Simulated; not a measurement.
# Run report: NH$_{3}$, geometry relaxation

System: NH$_{3}$.
Method: RKS PBE0-D4/def2-TZVP.

Figures and captions count atoms from 1; the log counts them from 0 in places.

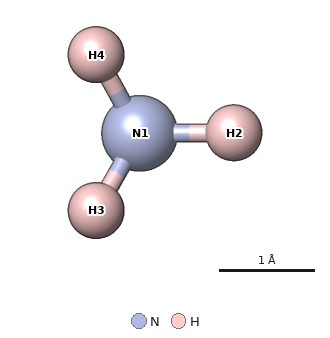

The starting structure (ball-and-stick view, seen on its broad side; atoms are numbered from 1 in the order of the input). Bond lengths as drawn: H–N 1.01 to 1.03 Å.

Input:
```yaml
crystal:
  periodic: [false, false, false]
  atoms:
    - {symbol: N, position_ang: [1.708856, -0.895452, 0.660062]}
    - {symbol: H, position_ang: [1.626305, -0.665665, -0.336083]}
    - {symbol: H, position_ang: [1.847107, -1.893483, 0.776085]}
    - {symbol: H, position_ang: [2.509540, -0.419414, 1.061246]}
basis:
  gaussian: {orbitals: def2-TZVP}
hamiltonian: {xc: pbe0, dispersion: d4}
relax: {f_tol: 0.005, max_steps: 200}
```

Command:
```bash
dft run in.yaml --threads 8 --pin off --events-out ev --progress --plain --max-ram 19148MiB
```

What the program printed:
```
Functional definition: PBE0
  name "PBE0"
  cite "Adamo & Barone, J. Chem. Phys. 110, 6158 (1999) doi:10.1063/1.478522"
  cite "Perdew, Burke & Ernzerhof, Phys. Rev. Lett. 77, 3865 (1996) doi:10.1103/PhysRevLett.77.3865"
  parent pbe
  parameter a = 0.25
  parameter kappa = 0.804
  parameter beta = 0.06672455060314922
  exchange = (1 - a)*pbe_x(kappa = kappa, mu = beta*pi^2/3) + a*exact_x
  correlation = pbe_c(beta = beta)
287 factors; their error is unknown
mean field evaluation 1: about -1532.4456 eV, gradient 5.4e1 eV
mean field evaluation 2: about -1527.9214 eV, gradient 6.8e1 eV
mean field evaluation 4: about -1537.7857 eV, gradient 1.2e-1 eV
mean field evaluation 8: about -1537.7840 eV, gradient 2.2e-1 eV
mean field -1537.78402539 eV, -56.5125205858 hartree, gradient 1.1e-5 eV, S^2 0.000000; 0 other end points of the search recorded, 0 dependent functions left out
the calculation of the forces begins
reference -1537.78404189 eV, -56.5125211922 hartree; 5, 5 occupied and 44, 44 virtual orbitals, 287 factors
relax step   1: F+E_penalty+E_count = -1537.79313525 eV  Δ(F+E_penalty+E_count) = +0.000e0 eV  max|allowed force component| = 6.627e-1 eV/Å  Δτ_max = 0.0000 Å  (22 SCF iters, accepted)
these checks for a lower state are left out or cut short: starts, cluster_reference, orbital_swaps, neighbouring_geometries, increment
287 factors; their error is unknown
mean field evaluation 16: about -1537.7957 eV, gradient 1.3e0 eV
mean field -1537.79723264 eV, -56.5130059430 hartree, gradient 8.7e-6 eV, S^2 0.000000; 0 other end points of the search recorded, 0 dependent functions left out
the calculation of the forces begins
reference -1537.79724901 eV, -56.5130065447 hartree; 5, 5 occupied and 44, 44 virtual orbitals, 287 factors
relax step   2: F+E_penalty+E_count = -1537.80632660 eV  Δ(F+E_penalty+E_count) = -1.319e-2 eV  max|allowed force component| = 1.221e-1 eV/Å  Δτ_max = 0.0205 Å  (25 SCF iters, accepted)
these checks for a lower state are left out or cut short: starts, cluster_reference, orbital_swaps, neighbouring_geometries, increment
287 factors; their error is unknown
mean field -1537.79810236 eV, -56.5130379048 hartree, gradient 8.7e-6 eV, S^2 0.000000; 0 other end points of the search recorded, 0 dependent functions left out
the calculation of the forces begins
reference -1537.79811864 eV, -56.5130385031 hartree; 5, 5 occupied and 44, 44 virtual orbitals, 287 factors
relax step   3: F+E_penalty+E_count = -1537.80724129 eV  Δ(F+E_penalty+E_count) = -9.147e-4 eV  max|allowed force component| = 2.232e-1 eV/Å  Δτ_max = 0.0150 Å  (24 SCF iters, accepted)
these checks for a lower state are left out or cut short: starts, cluster_reference, orbital_swaps, neighbouring_geometries, increment
287 factors; their error is unknown
mean field evaluation 32: about -1537.7992 eV, gradient 2.2e-1 eV
mean field -1537.79930853 eV, -56.5130822308 hartree, gradient 8.6e-6 eV, S^2 0.000000; 0 other end points of the search recorded, 0 dependent functions left out
the calculation of the forces begins
reference -1537.79932481 eV, -56.5130828289 hartree; 5, 5 occupied and 44, 44 virtual orbitals, 287 factors
relax step   4: F+E_penalty+E_count = -1537.80842411 eV  Δ(F+E_penalty+E_count) = -1.183e-3 eV  max|allowed force component| = 8.675e-3 eV/Å  Δτ_max = 0.0052 Å  (25 SCF iters, accepted)
these checks for a lower state are left out or cut short: starts, cluster_reference, orbital_swaps, neighbouring_geometries, increment
287 factors; their error is unknown
mean field -1537.79931154 eV, -56.5130823412 hartree, gradient 8.6e-6 eV, S^2 0.000000; 0 other end points of the search recorded, 0 dependent functions left out
the calculation of the forces begins
reference -1537.79932781 eV, -56.5130829392 hartree; 5, 5 occupied and 44, 44 virtual orbitals, 287 factors
relax step   5: F+E_penalty+E_count = -1537.80842728 eV  Δ(F+E_penalty+E_count) = -3.174e-6 eV  max|allowed force component| = 6.397e-4 eV/Å  Δτ_max = 0.0004 Å  (25 SCF iters, accepted)
```

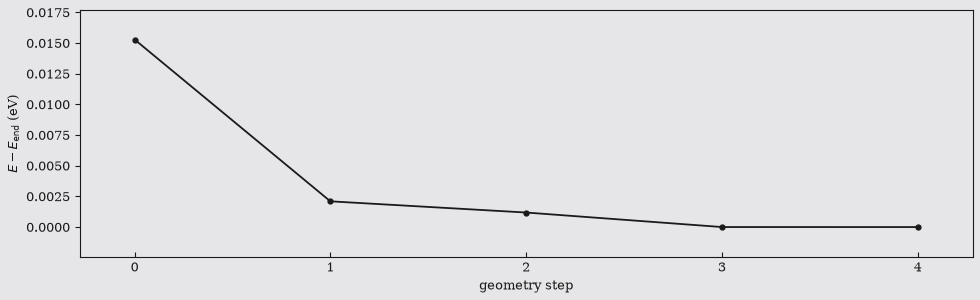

Progress of the relaxation, step by step (the first geometry is step 0 here and step 1 in the log).

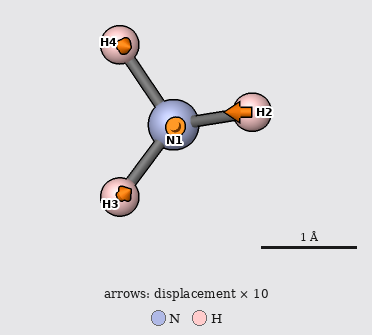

The starting structure with the displacements as orange arrows, magnified 10 times (ball-and-stick view, seen at a tilt). The two geometries are laid on each other by the best rigid fit. Over 4 geometry steps the energy falls by 0.015 eV. Largest force component: 0.66 eV/Å at the start, 0.00064 eV/Å at the end. H2 moves most after the best rigid fit: 0.031 Å. Largest moves by element: H 0.031 Å, N 0.026 Å. Among the contacts that change: N1–H2 1.026 → 1.013 Å. Among the angles that change: H2–N1–H3 110.0° → 107.1°. (Atoms are counted from 1 in the order of the input.)

```
287 factors; their error is unknown
mean field -1537.79931154 eV, -56.5130823412 hartree, gradient 8.6e-6 eV, S^2 0.000000; 1 other end points of the search recorded, 0 dependent functions left out
the calculation of the forces begins
reference -1537.79932781 eV, -56.5130829392 hartree; 5, 5 occupied and 44, 44 virtual orbitals, 287 factors
Total energy: -1537.80844355 eV, -56.5134179366 hartree
Atom 0 at     1.688231    -0.888972     0.674468 Å, force     0.000140    -0.000187     0.000640 eV/Å
Atom 1 at     1.645230    -0.678243    -0.314988 Å, force     0.000101     0.000012    -0.000298 eV/Å
Atom 2 at     1.850470    -1.884847     0.759421 Å, force    -0.000065     0.000212    -0.000147 eV/Å
Atom 3 at     2.507876    -0.421952     1.042410 Å, force    -0.000177    -0.000037    -0.000195 eV/Å
Dipole moment:     0.293694    -0.099512    -0.167851 e Å
```

Trajectory as extended XYZ (Å, eV, eV/Å), 5 frames, from step=1 to step=5:
```
4
Properties=species:S:1:pos:R:3:forces:R:3 step=1 energy=-1537.79313
N     1.7089   -0.8955    0.6601   -0.1391   0.1097  -0.2430
H     1.6263   -0.6657   -0.3361    0.2293  -0.2312   0.6627
H     1.8471   -1.8935    0.7761    0.0021   0.1656  -0.1895
H     2.5095   -0.4194    1.0612   -0.0923  -0.0441  -0.2302
4
Properties=species:S:1:pos:R:3:forces:R:3 step=2 energy=-1537.80633
N     1.6987   -0.8922    0.6667   -0.1221   0.0466   0.0431
H     1.6375   -0.6737   -0.3209    0.0815  -0.0545   0.0926
H     1.8482   -1.8874    0.7659    0.0166  -0.0044  -0.0694
H     2.5073   -0.4208    1.0496    0.0240   0.0123  -0.0663
4
Properties=species:S:1:pos:R:3:forces:R:3 step=3 energy=-1537.80724
N     1.6867   -0.8883    0.6747    0.1217  -0.0331  -0.1113
H     1.6435   -0.6765   -0.3199    0.0304  -0.0568   0.2232
H     1.8516   -1.8871    0.7616   -0.0324   0.1421  -0.0372
H     2.5100   -0.4221    1.0450   -0.1197  -0.0521  -0.0748
4
Properties=species:S:1:pos:R:3:forces:R:3 step=4 energy=-1537.80842
N     1.6886   -0.8891    0.6743   -0.0029   0.0022  -0.0047
H     1.6450   -0.6781   -0.3152    0.0024  -0.0028   0.0087
H     1.8503   -1.8851    0.7595    0.0018   0.0039  -0.0013
H     2.5079   -0.4217    1.0426   -0.0014  -0.0033  -0.0027
4
Properties=species:S:1:pos:R:3:forces:R:3 step=5 energy=-1537.80843
N     1.6882   -0.8890    0.6745    0.0001  -0.0002   0.0006
H     1.6452   -0.6782   -0.3150    0.0001   0.0000  -0.0003
H     1.8505   -1.8848    0.7594   -0.0001   0.0002  -0.0001
H     2.5079   -0.4220    1.0424   -0.0002   0.0000  -0.0002
```

Summary:

```json
{"quantity": "outcome", "value": "converged"}
{"quantity": "total energy", "value": "−1537.8084 eV"}
{"quantity": "mean-field energy", "value": "−1537.7993 eV"}
{"quantity": "dispersion energy", "value": "−0.0091 eV"}
{"quantity": "SCF solution under orbital rotations", "value": "stable"}
{"quantity": "largest force (length of the vector) at the end", "value": "0.001 eV/Å"}
{"quantity": "dipole moment", "value": "1.69 D"}
{"quantity": "hardware", "value": "8 threads of Intel Xeon, 31 GiB of memory available, shared host"}
{"quantity": "peak memory", "value": "0.51 GiB"}
```

Cost: the PBE0-D4/def2-TZVP relaxation behind this (4 atoms in its input) took 0.5 s of wall time on 8 threads of Intel Xeon 6975P-C. The machine was shared, so the time is rough. The program was a development build.
